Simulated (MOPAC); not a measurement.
**C3H6O2 (propionic acid) at PM6**

Aim: the adiabatic ionisation energy of C3H6O2 (propionic acid) at PM6, from 2 runs. 

Program for the calculation: MOPAC 23.2.5.

12 further runs of the same task are left out: 1 that didn't finish, 11 set aside as unsound or not needed.

**The experiment to reproduce.**

CRC Handbook of Chemistry and Physics quotes, for the gas at 298.15 K: heat of formation -108.9 kcal/mol.

How close the calculation comes is told below.

**1. The molecule**

C3H6O2 has 11 atoms, charge 0, and is taken as a singlet. As SMILES, `CCC(=O)O`. All atoms were displaced at random from a relaxed shape. The run starts from this shape.

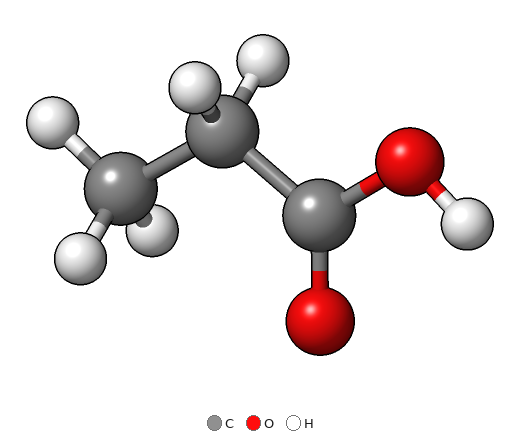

Viewed from a chosen angle; carbon grey, oxygen red, hydrogen white.

**2. A geometry optimisation at PM6**

The input, job.mop:

```
GNORM=0.05 PRECISE DISP MULLIK CYCLES=300 PM6 AUX(PRECISION=6) T=10M THREADS=1
optimise of C3H6O2
CCC(=O)O
C     -0.786333     1.132930     0.543680
C      0.328068     0.125203     0.478156
C      0.242494    -0.794621    -0.692306
O     -0.629708    -0.783369    -1.535629
O      1.258638    -1.686737    -0.734584
H     -1.758338     0.626535     0.606024
H     -0.801383     1.741502    -0.358536
H     -0.668980     1.776503     1.421109
H      1.304039     0.598572     0.432865
H      0.386583    -0.508624     1.367356
H      1.105307    -2.230171    -1.525607
```

Launch:

```console
$ mopac job.mop
```

job.out:

```text
MOPAC v23.2.5
PM6 CALCULATION RESULTS
[...]
 *  GNORM      - EXIT WHEN GRADIENT NORM DROPS BELOW 0.050
[...]
           Empirical Formula: C3 H6 O2  =    11 atoms
      MOLECULAR POINT GROUP   :   Cs
[...]
 CYCLE:     1 TIME:   0.000 TIME LEFT: 10.00M  GRAD.:    68.645 HEAT: -101.5021
[...]
 CYCLE:    27 TIME:   0.000 TIME LEFT: 10.00M  GRAD.:     0.047 HEAT: -105.1565
[...]
     SCF FIELD WAS ACHIEVED
[...]
                              SUM =       -105.15645 KCAL/MOL = FINAL HEAT OF FORMATION
          TOTAL ENERGY            =      -1032.85400 EV
          ELECTRONIC ENERGY       =      -3364.71313 EV
          CORE-CORE REPULSION     =       2331.85913 EV
          COSMO AREA              =        110.94 SQUARE ANGSTROMS
          COSMO VOLUME            =         95.49 CUBIC ANGSTROMS
          GRADIENT NORM           =          0.04658          =       0.01404 PER ATOM
          IONIZATION POTENTIAL    =         11.271208 EV
          HOMO LUMO ENERGIES (EV) =        -11.271  0.566
          NO. OF FILLED LEVELS    =         15
          MOLECULAR WEIGHT        =         74.0792         POINT GROUP:  Cs
[...]
                             CARTESIAN COORDINATES
   1    C       -0.781581448     1.135329356     0.563739793
   2    C        0.349187977     0.121372542     0.483866199
   3    C        0.199716955    -0.773478664    -0.710552426
   4    O       -0.629270795    -0.813952108    -1.585967756
   5    O        1.243752903    -1.680504540    -0.727544148
   6    H       -1.762470487     0.644613121     0.634367178
   7    H       -0.815172396     1.776395765    -0.328421878
   8    H       -0.670299943     1.786324953     1.438889365
   9    H        1.338438830     0.630725319     0.438287583
  10    H        0.391833290    -0.501727637     1.405805602
  11    H        1.200821454    -2.303040978    -1.499176515
           Empirical Formula: C3 H6 O2  =    11 atoms
[...]
              NET ATOMIC CHARGES AND DIPOLE CONTRIBUTIONS
  ATOM NO.   TYPE          CHARGE      No. of ELECS.   s-Pop       p-Pop
    1          C          -0.432862        4.4329     1.07842     3.35444
    2          C          -0.343885        4.3439     1.09426     3.24963
    3          C           0.643228        3.3568     1.10263     2.25414
    4          O          -0.503395        6.5034     1.85093     4.65247
    5          O          -0.552014        6.5520     1.81587     4.73614
    6          H           0.162942        0.8371     0.83706
    7          H           0.163053        0.8369     0.83695
    8          H           0.154459        0.8455     0.84554
    9          H           0.184014        0.8160     0.81599
   10          H           0.184093        0.8159     0.81591
   11          H           0.340367        0.6596     0.65963
 DIPOLE           X         Y         Z       TOTAL
 POINT-CHG.     0.867     1.043     2.083     2.486
 HYBRID         0.032    -0.413    -0.452     0.613
 SUM            0.899     0.630     1.632     1.966
[...]
 * JOB ENDED NORMALLY *
[...]
```

It took 0.12 s on 1 thread of Arm Neoverse N1, shared host.

The path in brief:

| step | energy from the first frame kept (eV) | largest force (eV/Å) |
| --- | --- | --- |
| 0 | 0.0000 | 2.1230 |
| 2 | -0.1218 | 1.1422 |
| 4 | -0.1412 | 0.5136 |
| 6 | -0.1510 | 0.2164 |
| 8 | -0.1547 | 0.1624 |
| 10 | -0.1565 | 0.0953 |
| 12 | -0.1574 | 0.0479 |
| 14 | -0.1579 | 0.0603 |
| 16 | -0.1582 | 0.0177 |
| 18 | -0.1584 | 0.0150 |
| 20 | -0.1585 | 0.0053 |
| 22 | -0.1585 | 0.0020 |
| 24 | -0.1585 | 0.0017 |
| 26 | -0.1585 | 0.0009 |

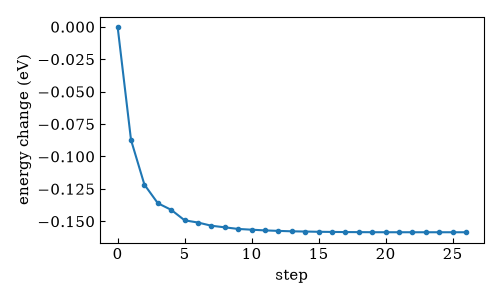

Energy along the run.

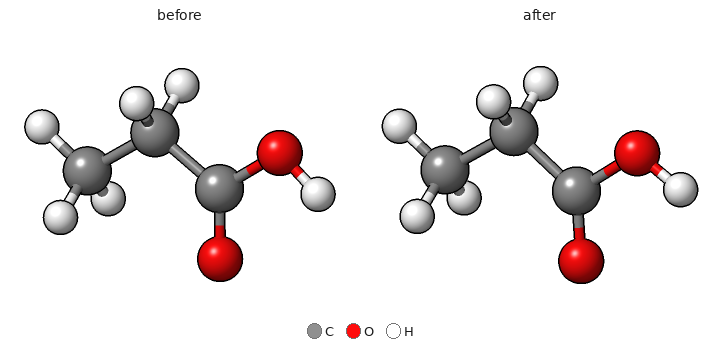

Before and after, at one scale.

After the run. Bond lengths: C1–C2 1.521 Å, C2–C3 1.500 Å, C3–O4 1.206 Å, C3–O5 1.383 Å, C1–H6 1.099 Å, C1–H7 1.099 Å, C1–H8 1.096 Å, C2–H9 1.114 Å, C2–H10 1.114 Å, O5–H11 0.992 Å. Some angles: C1–C2–C3 111.4°, C2–C3–O4 131.8°, C2–C3–O5 109.0°, O4–C3–O5 119.2°, C1–C2–H9 111.0°, C1–C2–H10 111.0°, C3–C2–H9 109.2°, C3–C2–H10 109.2°, C2–C1–H6 111.7°, C2–C1–H7 111.7°.

**3. The doublet cation: a structure relaxation at PM6**

The input, input.mop:

```
PM6 DISP GNORM=0.05 UHF CHARGE=1 CYCLES=300 AUX(PRECISION=6) THREADS=1
optimise of C3H6O2

C     -0.781581 1     1.135329 1     0.563740 1
C      0.349188 1     0.121373 1     0.483866 1
C      0.199717 1    -0.773479 1    -0.710552 1
O     -0.629271 1    -0.813952 1    -1.585968 1
O      1.243753 1    -1.680505 1    -0.727544 1
H     -1.762470 1     0.644613 1     0.634367 1
H     -0.815172 1     1.776396 1    -0.328422 1
H     -0.670300 1     1.786325 1     1.438889 1
H      1.338439 1     0.630725 1     0.438288 1
H      0.391833 1    -0.501728 1     1.405806 1
H      1.200821 1    -2.303041 1    -1.499177 1
```

Launch:

```console
$ mopac input.mop
```

input.out:

```text
MOPAC v23.2.5
PM6 CALCULATION RESULTS
[...]
 *  GNORM      - EXIT WHEN GRADIENT NORM DROPS BELOW 0.050
[...]
           Empirical Formula: C3 H6 O2  =    11 atoms
      MOLECULAR POINT GROUP   :   Cs
[...]
 CYCLE:     1 TIME:   0.016 TIME LEFT:  2.00D  GRAD.:   193.457 HEAT:  175.5824
[...]
 CYCLE:    35 TIME:   0.008 TIME LEFT:  2.00D  GRAD.:     0.045 HEAT:  134.8386
[...]
     SCF FIELD WAS ACHIEVED
[...]
                              SUM =        134.83860 KCAL/MOL = FINAL HEAT OF FORMATION
          TOTAL ENERGY            =      -1022.44683 EV
          ELECTRONIC ENERGY       =      -3344.71183 EV
          CORE-CORE REPULSION     =       2322.26500 EV
          COSMO AREA              =        111.27 SQUARE ANGSTROMS
          COSMO VOLUME            =         95.74 CUBIC ANGSTROMS
          GRADIENT NORM           =          0.04503          =       0.01358 PER ATOM
          IONIZATION POTENTIAL    =         17.324492 EV
          ALPHA SOMO LUMO (EV)    =        -17.344 -6.536
          BETA  SOMO LUMO (EV)    =        -17.324 -9.408
          NO. OF ALPHA ELECTRONS  =         15
          NO. OF BETA  ELECTRONS  =         14
          MOLECULAR WEIGHT        =         74.0792         POINT GROUP:  Cs
[...]
                             CARTESIAN COORDINATES
   1    C       -0.800201080     1.116345890     0.521599753
   2    C        0.343702310     0.130461201     0.495168070
   3    C        0.287079760    -0.822567149    -0.680588637
   4    O       -0.668456423    -0.734260842    -1.530392852
   5    O        1.254518575    -1.711410481    -0.759260713
   6    H       -1.789013077     0.644922965     0.632031703
   7    H       -0.834458155     1.779745144    -0.356316815
   8    H       -0.705248768     1.796406878     1.394034219
   9    H        1.337818236     0.659113354     0.459721704
  10    H        0.372100984    -0.487643590     1.436458795
  11    H        1.196814464    -2.350013299    -1.568215897
           Empirical Formula: C3 H6 O2  =    11 atoms
[...]
              NET ATOMIC CHARGES AND DIPOLE CONTRIBUTIONS
  ATOM NO.   TYPE          CHARGE      No. of ELECS.   s-Pop       p-Pop
    1          C          -0.489707        4.4897     1.08304     3.40666
    2          C          -0.239848        4.2398     1.10836     3.13149
    3          C           0.431449        3.5686     1.16023     2.40832
    4          O           0.136052        5.8639     1.91184     3.95211
    5          O          -0.258397        6.2584     1.81287     4.44553
    6          H           0.188342        0.8117     0.81166
    7          H           0.187973        0.8120     0.81203
    8          H           0.214304        0.7857     0.78570
    9          H           0.227041        0.7730     0.77296
   10          H           0.227083        0.7729     0.77292
   11          H           0.375708        0.6243     0.62429
 DIPOLE           X         Y         Z       TOTAL
 POINT-CHG.     0.566    -0.778    -0.359     1.027
 HYBRID         0.048    -0.691    -0.766     1.032
 SUM            0.614    -1.469    -1.125     1.949
[...]
                    (S**2)  =    0.793951
[...]
 * JOB ENDED NORMALLY *
[...]
```

It took 0.16 s on 1 thread of Arm Neoverse N1, shared host.

Step by step:

| step | energy from the first frame kept (eV) | largest force (eV/Å) |
| --- | --- | --- |
| 0 | 0.0000 | 5.1681 |
| 2 | -0.8943 | 6.6306 |
| 4 | -1.5548 | 1.7422 |
| 6 | -1.7078 | 1.1180 |
| 8 | -1.7417 | 0.7144 |
| 10 | -1.7560 | 0.4876 |
| 12 | -1.7623 | 0.1707 |
| 14 | -1.7655 | 0.0654 |
| 16 | -1.7660 | 0.0322 |
| 18 | -1.7664 | 0.0301 |
| 20 | -1.7667 | 0.0230 |
| 22 | -1.7668 | 0.0165 |
| 24 | -1.7668 | 0.0050 |
| 26 | -1.7668 | 0.0034 |
| 28 | -1.7668 | 0.0023 |
| 30 | -1.7668 | 0.0018 |
| 32 | -1.7668 | 0.0013 |
| 34 | -1.7668 | 0.0008 |

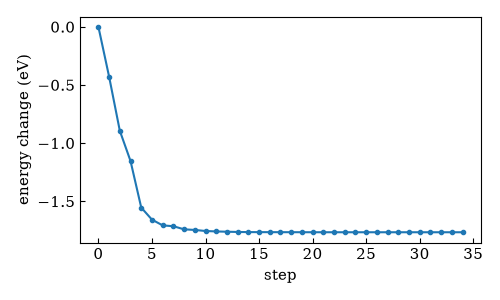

Energy along the run.

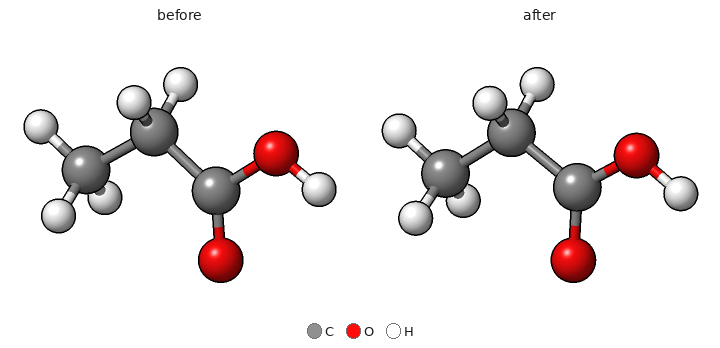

Before and after, at one scale.

After the run. Bond lengths: C1–C2 1.510 Å, C2–C3 1.515 Å, C3–O4 1.282 Å, C3–O5 1.316 Å, C1–H6 1.101 Å, C1–H7 1.101 Å, C1–H8 1.110 Å, C2–H9 1.126 Å, C2–H10 1.126 Å, O5–H11 1.032 Å. Some angles: C1–C2–C3 113.3°, C2–C3–O4 119.9°, C2–C3–O5 116.4°, O4–C3–O5 123.7°, C1–C2–H9 111.3°, C1–C2–H10 111.3°, C3–C2–H9 107.7°, C3–C2–H10 107.7°, C2–C1–H6 113.7°, C2–C1–H7 113.8°.

**4. Summary of results**

Level: PM6.

```
                                                               quantity            value
                                    run 1, PM6: total energy at the end     -37.95668 Eh
                                              run 1, PM6: dipole moment           1.97 D
                                                run 1, PM6: HOMO energy        -11.27 eV
                                                run 1, PM6: LUMO energy          0.57 eV
                                              run 1, PM6: HOMO–LUMO gap         11.84 eV
                                          run 1, PM6: heat of formation  -105.2 kcal/mol
                                doublet cation: total energy at the end     -37.57423 Eh
                             doublet cation: HOMO energy (over α and β)        -17.32 eV
                             doublet cation: LUMO energy (over α and β)         -9.41 eV
                                      doublet cation: heat of formation   134.8 kcal/mol
                                                   doublet cation: ⟨S²⟩            0.794
adiabatic ionisation energy (to the doublet cation, no zero-point term)        10.407 eV
```

In words: The adiabatic ionisation energy (to the doublet cation, no zero-point term) is 10.41 eV (1004 kJ/mol). The optimisation (run 1, PM6) took 26 steps and changed the energy by -0.158 eV. Mulliken charges (run 1, PM6) run from -0.60 on O5 to +0.68 on C3. The measured heat of formation at 298 K is -108.9 kcal/mol (CRC Handbook of Chemistry and Physics); the method is off by +3.8 kcal/mol. The optimisation (doublet cation) took 34 steps and changed the energy by -1.767 eV.
